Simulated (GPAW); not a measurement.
# TePb: optical spectrum from first principles, part 2 of 2

Wanted: where TePb starts to absorb, how strongly, and its refractive index.

GPAW 26.7.0; DFT, LDA, plane-wave PAW (GPAW data sets), scalar-relativistic, RPA, optical limit.

So far. Step 2 (Ground state): There is a gap, 0.62 eV on this mesh (points off the mesh can give less), so no carriers' term is needed.

## 4. Dielectric function, RPA (continued)

Some rows of df_x.csv (energy; Re and Im without local fields; Re and Im with them):

```text
0.000000, 32.449396, 0.000000, 30.087759, 0.000000
0.555532, 35.802056, 1.614033, 33.142479, 1.483416
1.143969, 49.648914, 11.890267, 45.397198, 10.784541
1.768324, 19.717319, 84.502577, 23.348710, 75.948962
2.431988, -25.115255, 32.838188, -22.286336, 33.742236
3.138794, -14.319208, 8.841280, -14.235791, 9.302763
3.893091, -7.776075, 3.618820, -8.113665, 3.747624
4.699832, -3.022867, 2.110944, -3.637637, 2.003304
5.564682, -0.141043, 3.021356, -0.962458, 2.293141
6.494155, -0.149508, 5.069400, -0.240620, 3.367857
7.495775, -2.559374, 3.244986, -1.857293, 2.901189
8.578281, -1.561577, 1.841036, -1.352436, 1.577675
9.751884, -1.279868, 1.789214, -0.649270, 1.370123
11.028587, -1.019266, 1.048797, -0.574196, 1.033914
12.422601, -0.499937, 0.720057, -0.204104, 0.658712
13.950874, -0.249740, 0.447180, -0.023786, 0.503271
15.633783, 0.124951, 0.357127, 0.369652, 0.300891
17.496047, 0.560369, 0.259793, 0.603179, 0.370409
19.567954, 0.404703, 0.363246, 0.507653, 0.383243
21.887015, 0.396590, 0.279020, 0.499325, 0.342568
24.500258, 0.559653, 0.140978, 0.600974, 0.236840
```

The Im ε, E ∥ x has structure finer than the step of the table below, so its rows give means over 2 eV, whole bins alone (the curve runs from 0 to 25.0 eV). Peaks (eV: height): 1.8: 75.9.

Sum at mesh points, not converged in k; values under the direct gap are tails of Lorentzian lines. The Im ε, E ∥ x by photon energy; means over each step:

```
photon energy (eV)  Im ε, E ∥ x
                 2         35.5
                 4         4.56
                 6         2.82
                 8         2.26
                10         1.20
                12        0.703
                14        0.418
                16        0.322
                18        0.443
                20        0.403
                22        0.307
```

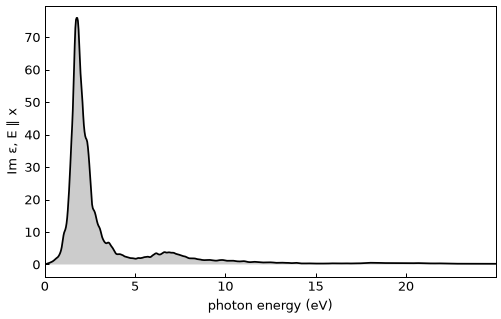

Im ε, E ∥ x against photon energy.

Sum at mesh points, not converged in k. The reflectivity at normal incidence, E ∥ x by photon energy; read off at these points:

```
photon energy (eV)  reflectivity at normal incidence, E ∥ x (%)
               0.0                                         47.8
               2.0                                         71.7
               2.6                                         77.9
               4.0                                         75.8
               6.0                                         24.1
               8.0                                         45.9
              10.0                                         35.8
              11.3                                         37.5
              12.0                                         33.0
              14.0                                         23.0
              16.0                                         5.86
              18.0                                         3.66
              20.0                                         3.72
              22.0                                         4.01
              24.0                                         2.08
```

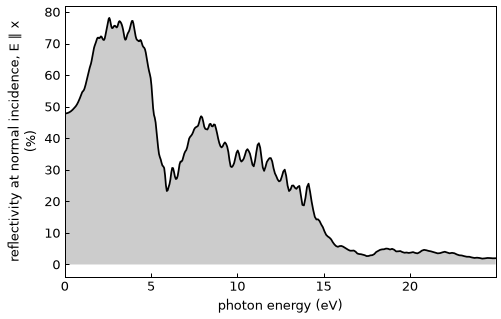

Reflectivity at normal incidence, E ∥ x against photon energy.

The loss function −Im 1/ε at q → 0, E ∥ x has structure finer than the step of the table below, so its rows give means over 2 eV, whole bins alone (the curve runs from 0 to 25.0 eV). Peaks (eV: height): 13.7: 2.37, 14.2: 3.06.

Sum at mesh points, not converged in k; values under the direct gap are tails of Lorentzian lines. The loss function −Im 1/ε at q → 0, E ∥ x by energy loss; means over each step:

```
energy loss (eV)  loss function −Im 1/ε at q → 0, E ∥ x
               2                                 0.0162
               4                                 0.0735
               6                                  0.311
               8                                  0.312
              10                                  0.623
              12                                   1.20
              14                                   2.27
              16                                   1.30
              18                                  0.898
              20                                  0.960
              22                                  0.884
```

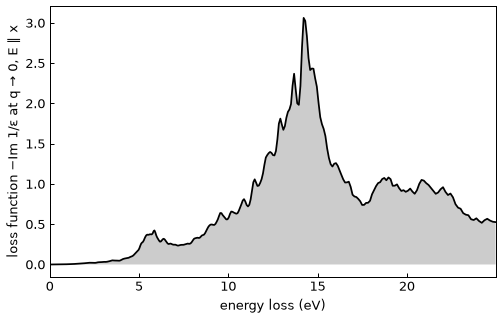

Loss function −Im 1/ε at q → 0, E ∥ x, plotted against energy loss.

The Im ε, E ∥ x has structure finer than the step of the table below, so its rows give means over 2.5 eV, whole bins alone (the curve runs from 0 to 25.0 eV). Peaks (eV: height): without local fields 1.73: 84.9; with local fields 1.77: 75.9.

Sum at mesh points, not converged in k; values under the direct gap are tails of Lorentzian lines. Table of Im ε, E ∥ x by photon energy; means over each step:

```
photon energy (eV)  without local fields  with local fields
               2.5                  31.3               29.6
               5.0                  3.03               2.59
               7.5                  3.41               2.73
              10.0                  1.46               1.19
              12.5                 0.658              0.621
              15.0                 0.364              0.341
              17.5                 0.359              0.409
              20.0                 0.378              0.403
              22.5                 0.221              0.277
```

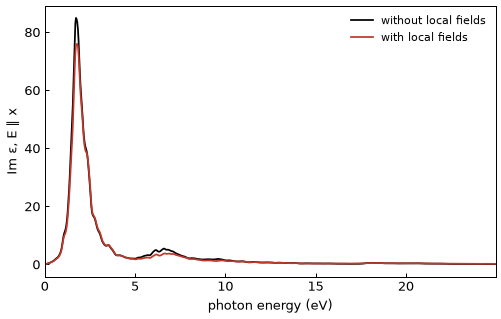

Im ε, E ∥ x against photon energy.

Optical constants at common wavelengths, from n + ik = √ε:

```
wavelength (nm)     n      k  R (%)     1/α
           1550  6.10  0.235   51.7  524 nm
            800  8.02  2.909   64.3   22 nm
            633  5.20  5.947   71.8  8.5 nm
            532  3.52  5.441   71.9  7.8 nm
            450  1.79  4.557   74.9  7.9 nm
            405  1.35  4.063   75.5  7.9 nm
            365  0.98  3.341   74.0  8.7 nm
```

Below the direct gap, k and the depth come from the tails of the Lorentzian lines, not from transitions.

## 5. Outcome

- electronic dielectric constant ε∞, mean over x, y and z (by symmetry where fewer were run) (RPA): 30.1
- centre of weight of the strongest loss peak in the window, first axis: 14.2 eV

At this level (LDA, RPA) TePb has ε∞ = 30.1 and n = 6.10 at 1550 nm. On the mesh the gap is 0.62 eV and the least direct gap 0.62 eV. Local fields change the static value along x from 32.45 to 30.09 (-7 %). Excitons and phonon-assisted transitions are missing; LDA gaps are as a rule too small, which pulls the onset down and ε∞ up, while the missing spin-orbit coupling works the other way with such heavy atoms. Spin-orbit coupling is left out although heavy atoms are present. The sum runs over mesh points 0.11 Å⁻¹ apart with no interpolation, so peaks are partly noise of the mesh; over so small a direct gap single mesh points weigh heavily, so ε∞, n and their changes from run to run can be far off.

What the underlying runs cost (GPAW, LDA, TePb, 2 atoms, cutoff 400 eV), all on 1 thread of Arm Neoverse V2, shared host:

| run | k-mesh | local-field cutoff | wall time |
| --- | --- | --- | --- |
| SCF | 6×6×6 | – | 5.6 s |
| states at fixed density | 16×16×16 | – | 3.9 min |
| dielectric function | 16×16×16 | 50 eV | 29 s |

Each time is that of one step. Some steps read the files of earlier runs, which need not all be listed here.

[Machine, clock and banner lines and Python warnings are left out of the logs.]

[Logs are printed without paths, hosts, clocks, repeated set-up lines and the standing remarks that a program may print on its own settings, such as how far it seeks lower states.]

[Hosts, paths, dates, database ids (printed as entryN), source tags and the programs' standing remarks are cut or masked in the printed files.]
